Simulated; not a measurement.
# Nb_C in C (Fd-3m), charge 0, part 2 of 2

Wanted: the geometry of Nb_C at charge 0 in C (Fd-3m), and the states that it brings. We take a cell of 128 host atoms with 1 C taken out and 1 Nb put in.

Plane-wave PAW DFT, PBEsol; relaxation and single points of a defect supercell.

So far: Set-up; Geometry, PBEsol.

**2. Geometry, PBEsol (continued)**

Level of this step: plane-wave PAW DFT, PBEsol; relaxation of all atoms of a defect supercell; PAW set soft_1.

Relaxation path:

| step | energy less that of the first step (eV) | largest force component (eV/Å) |
| --- | --- | --- |
| 1 | 0.0000 | 20.0264 |
| 2 | -19.0064 | 8.3197 |
| 3 | -24.4295 | 0.7686 |
| 4 | -24.3387 | 1.1345 |
| 5 | -24.4972 | 0.1061 |
| 6 | -24.4986 | 0.0482 |
| 7 | -24.4991 | 0.0269 |
| 8 | -24.4993 | 0.0119 |

Relaxation step 4 was tried and not accepted.

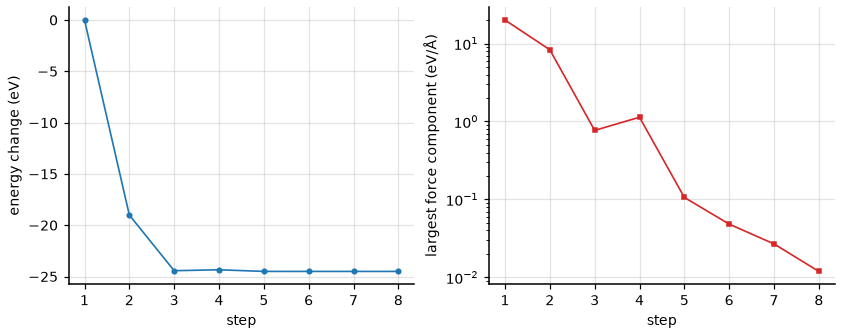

Energy and largest force along the relaxation.

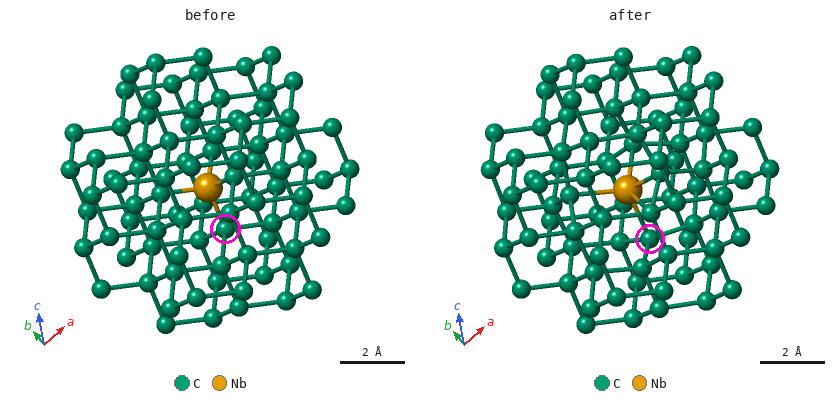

Before and after: the atoms that start within 5 Å of the centre. C84, which moves most, is ringed if it is among them.

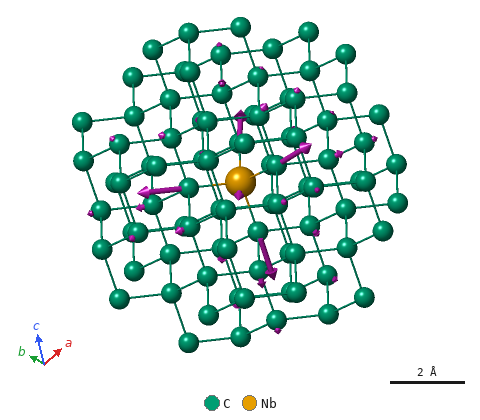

Displacements in the relaxation from the typed sites near the centre, exaggerated, the mean shift taken out; the longest in the cell stands for 0.37 Å.

The atoms that moved most (Å, from the sites as typed, ahead of the random displacement, the mean shift of all atoms taken out):

| atom | dx | dy | dz | length |
| --- | --- | --- | --- | --- |
| C84 | -0.206 | -0.213 | 0.220 | 0.369 |
| C54 | 0.220 | -0.213 | -0.206 | 0.369 |
| C78 | -0.183 | 0.238 | -0.183 | 0.351 |
| C86 | 0.157 | 0.188 | 0.156 | 0.291 |
| Nb85 | -0.043 | -0.062 | -0.043 | 0.087 |
| C83 | -0.046 | -0.057 | 0.028 | 0.078 |
| C53 | 0.028 | -0.056 | -0.046 | 0.078 |
| C61 | 0.047 | -0.052 | -0.020 | 0.073 |

The largest force component ends at 0.0119 eV/Å, within the tolerance of 0.02 eV/Å. The energy fell by 24.50 eV, counted from the randomly displaced start.

Neighbours of Nb85 at the end:

| atom | distance (Å) |
| --- | --- |
| C84 | 1.874 |
| C54 | 1.874 |
| C78 | 1.877 |
| C86 | 1.914 |
| C77 | 2.487 |
| C53 | 2.512 |
| C83 | 2.512 |
| C115 | 2.567 |
| C55 | 2.568 |
| C91 | 2.570 |
| C61 | 2.571 |
| C109 | 2.598 |
| C79 | 2.598 |
| C93 | 2.603 |

**3. Single point**

The relaxed structure is kept and the sampling changed to a 2×2×2 shifted mesh. This run also reports how far each state near the gap is spread, and the spin density at the nuclei.

The sampling is now a 2×2×2 shifted mesh.

Contents of q0_M1.point/input.yaml:

```yaml
crystal:
  checkpoint: "../q0_M1.relax.run"
  host: checkpoint
basis:
  ecutwfc: 420
  xc_grid: 2
hamiltonian:
  xc: pbesol
  pseudopotentials: { kind: paw, paw: { folder: soft_1 }, xc_functional: pbe }
kpoints:
  mp_grid: { grid: [2, 2, 2], shift: [0.5, 0.5, 0.5] }
magnetization:
  spin_polarized: true
  initial_magnetization: 1
  spin_locking: { lock_magnetization: hard }
scf:
  occupations: { method: fermi_dirac, width: 0.01 }
  max_iter: 60
output:
  forces: true
  eigenvalues: true
  charged_corrections:
    epsilon: 5.87
    static_epsilon: 5.87
    defect_position: [0.5, 0.5, 0.5]
  eigenstates: { localisation: true }
  populations: true
  efg: {}
checkpoint:
  read: "../q0_M1.relax.run"
  write: "../q0_M1.point.run"
  compress: false
  write_wavefunctions: false
  write_every: 100000
```

Launch:

```
> dft run input.yaml --threads 4 --pin off --max-ram 15073MiB --backend cpu --events-out ev --progress --plain --runs-dir out
```

Numbers of over 12 decimals in the logs are rounded to 6 here.

The program printed:

```text
[...]
crystal.checkpoint: the structure is that of <dir>, a `relax` run, at its step 8: its result, under pbesol at a charge of 0 e; 128 atoms read, 0 with a starting moment; crystal.structure_sha256 for this input is
Nb: output.efg is read without spin–orbit coupling, which moves field gradients at and beside such atoms by some per cent and up to a factor of two; PAW files take it under magnetization.noncollinear and magnetization.spin_orbit
[...]
Crystal: 128 atoms, lattice volume = 718.100 Å³
Basis set: ecut = 420 eV, 14163 PW (Γ), exchange–correlation on 144×144×144 points (8 copies of the dense FFT grid, shifted against one another)
Bands: 389, of which v1, the nominal top of the filled ones, is band 261 counted from 1 (260 counted from 0)
Symmetry: 1 space group operations
[...]
k-points: 4 of 8 (time reversal used)
[...]
Stability of the state it starts from, as read at its close in the collinear treatment: not read negative (Ritz values of 1 − χ₀K, real part plus size of imaginary part, from 0.97 to 1.7, by its mixing steps under no symmetry); [...]
Starting moments: Σ|m| = 1 μB on 128 of 128 sites; this step starts from the density that it was given
[...]
iter 1 solved again at ethr=1.41e-5 eV; its pass at ethr=3.10e-3 eV (dr2=7.34e-2 eV) is discarded
[...]
SCF iter   8: F=-35808.630203 eV  HF=-35808.630203 eV  |F-HF|=4.58e-10  |Δ(HF+E_count)|=   1.33e-8  Δρ=4.06e-7 (↑4.06e-7 ↓3.04e-7)  dr2=2.11e-9  dr2_m=2.19e-10  M=1.000 μB ∫|m|=1.088 μB  ethr=4.19e-12  ⟨swp⟩=3.0  Hψ=7313  notcnv=0
SCF 1 converged in 8 iterations: F = -35808.630203 eV  dr2 = 2.11e-9
[...]
SCF converged after 8 iterations
[...]
Magnetization: 1.0000 μB (261.0000 up, 260.0000 down)
Absolute magnetization: 1.0890 μB (∫|ρ↑−ρ↓|, with the PAW one-centre terms)
[...]
Per-site moments (μB) at R_I (Å): [(3.2444370743821222e-6, 0.634220), (-2.007401969524494e-5, 0.633867), (5.338191688321097e-5, 0.633431), [... 125 left out ...]
Free energy (F): -35808.630203 eV
[...]
Internal energy: -35808.627684 eV  (E = F + TS)
E sigma→0 (E₀):  -35808.628943 eV
Entropy (-TS):   -0.002520 eV (-0.020 meV/atom)
Fermi energy:    16.194644 (↑ 16.194644, ↓ 15.386900) eV
[...]
--- Forces (eV/Å), atoms counted from 1 ---
  atom   1  C      0.03285804     0.03129781     0.03303975
  atom   2  C     -0.03323016    -0.03003108    -0.03273217
  [... 51 atoms left out ...]
  atom  54  C     -0.32988348    -0.01681800     0.04633083
  atom  55  C      0.26441421    -0.08354021    -0.14928281
  [... 21 atoms left out ...]
  atom  77  C     -0.12775954     0.28241970    -0.12897786
  atom  78  C     -0.14125429    -0.52156550    -0.14045390
  [... 5 atoms left out ...]
  atom  84  C      0.04920553    -0.01625479    -0.32284515
  atom  85  Nb     0.36054514     0.36140969     0.35544133
  atom  86  C     -0.02646761    -0.23462930    -0.01730831
  atom  87  C      0.01970311    -0.00967146    -0.05939331
  [... 5 atoms left out ...]
  atom  93  C      0.15861435     0.07510470     0.15998664
  [... 21 atoms left out ...]
  atom 115  C     -0.14880371    -0.08440764     0.26265211
  [... 13 atoms left out ...]
  max |Σ_I F_I| component: 3.10e-5 eV/Å
--- PAW observables at the nuclei: V_zz in 10²¹ V/m², potentials from the cell's mean, atoms counted from 1 ---
  [... 106 lines on atoms farther from the defect left out ...]
  atom  54  C  V_zz =    -4.730011   η = 0.0439   by run symmetry: allowed
            electrostatic potential = -421.549267 V   contact ρ = 859.941160 e/Å³   contact ρ_s (e/Å³): all electrons -0.054072, valence -0.066778
  atom  55  C  V_zz =    -0.504392   η = 0.2462   by run symmetry: allowed
[...]
atom  77  C  V_zz =    -0.376187   η = 0.3720   by run symmetry: allowed
[...]
atom  78  C  V_zz =    -4.747062   η = 0.1459   by run symmetry: allowed
[...]
atom  84  C  V_zz =    -4.730228   η = 0.0424   by run symmetry: allowed
[...]
atom  85  Nb V_zz =    -4.765828   η = 0.7998   by run symmetry: allowed
[...]
atom  86  C  V_zz =    -4.494110   η = 0.0804   by run symmetry: allowed
[...]
atom  87  C  V_zz =    -0.558474   η = 0.2539   by run symmetry: allowed
[...]
atom  93  C  V_zz =    -0.306167   η = 0.0381   by run symmetry: allowed
[...]
atom 115  C  V_zz =    -0.505172   η = 0.2466   by run symmetry: allowed
[...]
--- Band table (eV; the first three rows and the last of 8) ---
[...]
[... further k-points left out ...]
--- Löwdin populations: 128 sites ---
  site symbol       q [e]    m [muB]
     0      C      3.9872     0.0000
     1      C      3.9877    -0.0000
  [... 51 atoms left out ...]
    53      C      4.1396    -0.0139
    54      C      3.9878     0.0061
  [... 21 atoms left out ...]
    76      C      3.9896     0.0082
    77      C      4.1439    -0.0123
  [... 5 atoms left out ...]
    83      C      4.1394    -0.0139
    84     Nb     12.2826     0.8307
    85      C      4.1656    -0.0138
    86      C      3.9872     0.0158
  [... 5 atoms left out ...]
    92      C      3.9857     0.0075
  [... 21 atoms left out ...]
   114      C      3.9878     0.0061
  [... 13 atoms left out ...]
  spilling = 0.003293 (of n_electrons = 521.000000)
```

The job ended after 2.9 min (4 threads of Intel Xeon 6975P-C (Granite Rapids), shared host; peak memory 5.7 GiB).

The column dr2 measures how far the density is from self-consistency, as an energy; F and HF (Harris–Foulkes) agree once it is small.

Under PBEsol at a 2×2×2 shifted mesh the largest force component on this structure is 0.52 eV/Å, so it isn't at rest in these settings.

From eigenstates.tsv, first k-point; energies on the run's zero. The participation number counts the atoms that a state is spread over, of 128; bands count from 0.

| spin | band | energy (eV) | occupation | participation | largest share on | share |
| --- | --- | --- | --- | --- | --- | --- |
| down | 254 | 13.194 | 1.00 | 34.0 | C78 | 0.10 |
| down | 255 | 13.318 | 1.00 | 43.0 | Nb85 | 0.08 |
| down | 256 | 13.335 | 1.00 | 47.8 | Nb85 | 0.08 |
| down | 257 | 13.792 | 1.00 | 15.2 | C86 | 0.20 |
| down | 258 | 13.849 | 1.00 | 24.7 | Nb85 | 0.14 |
| down | 259 | 13.881 | 1.00 | 22.3 | Nb85 | 0.14 |
| down | 260 | 16.670 | 0.00 | 3.6 | Nb85 | 0.52 |
| down | 261 | 16.871 | 0.00 | 3.8 | Nb85 | 0.51 |
| down | 262 | 18.300 | 0.00 | 99.4 | Nb85 | 0.04 |
| down | 263 | 18.325 | 0.00 | 97.5 | Nb85 | 0.04 |
| down | 264 | 18.374 | 0.00 | 94.1 | Nb85 | 0.04 |
| up | 256 | 13.296 | 1.00 | 38.0 | Nb85 | 0.10 |
| up | 257 | 13.725 | 1.00 | 15.8 | C86 | 0.19 |
| up | 258 | 13.789 | 1.00 | 32.7 | Nb85 | 0.12 |
| up | 259 | 13.821 | 1.00 | 27.2 | Nb85 | 0.13 |
| up | 260 | 16.062 | 1.00 | 3.3 | Nb85 | 0.54 |
| up | 261 | 16.178 | 0.85 | 3.3 | Nb85 | 0.54 |
| up | 262 | 18.277 | 0.00 | 94.2 | Nb85 | 0.04 |
| up | 263 | 18.294 | 0.00 | 91.4 | Nb85 | 0.04 |
| up | 264 | 18.349 | 0.00 | 83.2 | Nb85 | 0.05 |
| up | 265 | 18.410 | 0.00 | 114.0 | C78 | 0.02 |
| up | 266 | 18.428 | 0.00 | 113.4 | C115 | 0.02 |

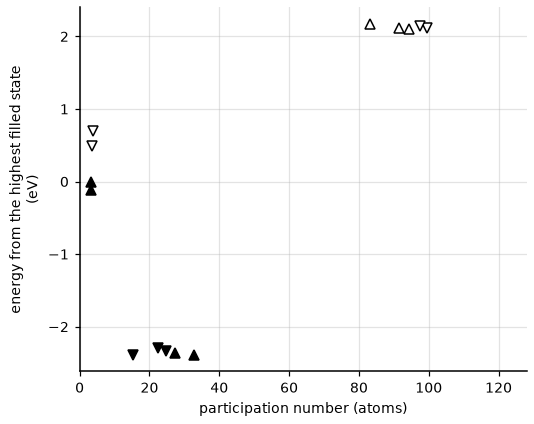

States next to the filling edge at the first k-point: energy against spread. Filled marks are occupied, open marks empty; triangles up and down are the spins.

Löwdin populations of the atoms near the centre, and their excess over far atoms of the same element, which can also hold differences between inequivalent host sites (the log counts sites from 0):

| atom | distance from the centre (Å) | electrons | excess |
| --- | --- | --- | --- |
| Nb85 | 0.09 | 12.283 | - |
| C86 | 1.83 | 4.166 | 0.178 |
| C78 | 1.88 | 4.144 | 0.156 |
| C54 | 1.91 | 4.140 | 0.152 |
| C84 | 1.91 | 4.139 | 0.152 |
| C93 | 2.54 | 3.986 | -0.002 |
| C77 | 2.55 | 3.990 | 0.002 |
| C55 | 2.56 | 3.988 | 0.000 |

The largest moments in the atoms' spheres: Nb85 0.32, C83 0.01, C53 0.01, C87 0.01, C117 0.01, C61 0.01 μB.

Isotropic hyperfine couplings from the contact spin densities (Fermi contact term with core polarisation, no dipolar part), the largest:

| atom | isotope | distance from the centre (Å) | contact spin density (e/Å³) | A (MHz) |
| --- | --- | --- | --- | --- |
| Nb85 | 93Nb | 0.09 | -0.804 | -130.7 |
| C83 | 13C | 2.59 | 0.217 | 36.1 |
| C53 | 13C | 2.59 | 0.216 | 36.0 |
| C87 | 13C | 2.57 | 0.207 | 34.5 |
| C117 | 13C | 2.57 | 0.206 | 34.3 |
| C61 | 13C | 2.59 | 0.184 | 30.6 |
| C91 | 13C | 2.59 | 0.183 | 30.4 |
| C109 | 13C | 2.58 | 0.170 | 28.4 |
| C79 | 13C | 2.58 | 0.169 | 28.2 |
| C93 | 13C | 2.54 | 0.0961 | 16.0 |

**4. Results**

```json
{
 "charge": "0",
 "total moment": "1.00 μB, locked in the input",
 "energy gained in the first finished relaxation of this state as set up": "24.50 eV, from the randomly displaced start",
 "largest displacement from the ideal sites": "0.37 Å",
 "neighbours of Nb85": "C 1.87, C 1.87, C 1.88, C 1.91, C 2.49, C 2.51, C 2.51, C 2.57, C 2.57, C 2.57, C 2.57 Å",
 "move of Nb85 off its site": "0.09 Å",
 "states at the filling edge": "filled in part"
}
```

In words: At charge 0 the cell relaxes by 24.50 eV from its start (a figure that depends in part on that start) in its first finished relaxation; after the last one (PBEsol) atoms stand up to 0.37 Å from the ideal sites. place-levels (PBEsol) holds charge 0 at 1 μB, and puts (+1/0) at 2.05 eV and (0/−1) at 3.05 eV above the valence top, with a gap of 4.02 eV. The energy fell by 24.499 eV from the randomly displaced start; against the sites as typed, C84 ends farthest off, by 0.37 Å, once the mean shift is taken out. Under PBEsol at a 2×2×2 shifted mesh, some levels at the filling edge are filled in part, under a smearing of 0.01 eV. What this leaves open: PBEsol makes the gap too small and tends to spread out bound carriers; force components of up to 0.52 eV/Å remain in a run at the final settings.

[Logs are printed without paths, hosts, clocks, repeated set-up lines and the standing remarks that a program may print on its own settings, such as how far it seeks lower states.]

[Hosts, paths, dates, database ids (printed as entryN), source tags and the programs' standing remarks are cut or masked in the printed files.]

[A defect's name tells the site on which it was built; relaxed atoms can leave that site.]

[For some hosts the program warned that the k-mesh of the response run may be too coarse for force constants and the static dielectric constant; such warnings are not shown here.]
